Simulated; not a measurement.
# EuAl₂Ga₂ seen along its three axes

EuAl₂Ga₂ (space group I4/mmm, No. 139); a = 4.207 Å and c = 10.972 Å. Cell and atoms were relaxed with PBEsol.

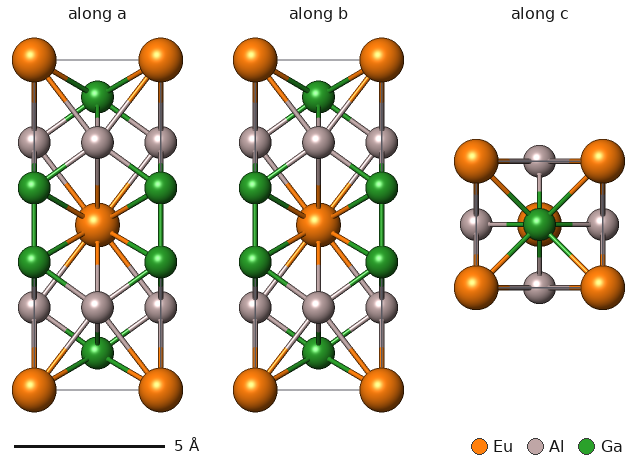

Down c the outline of the cell is a square, 4.21 Å on a side. The other two views show the cell's height c = 10.97 Å.

Atoms that lie behind one another merge in such a view: the 27 balls drawn show at 17 places down a, 17 places down b and 9 places down c.

Measured cost: 68 s on 8 threads of Arm Neoverse V2, shared host (cell relaxation, PBEsol, spin-polarised, EuAl2Ga2, 10 atoms, k-mesh 8×8×8, cutoff 420 eV).
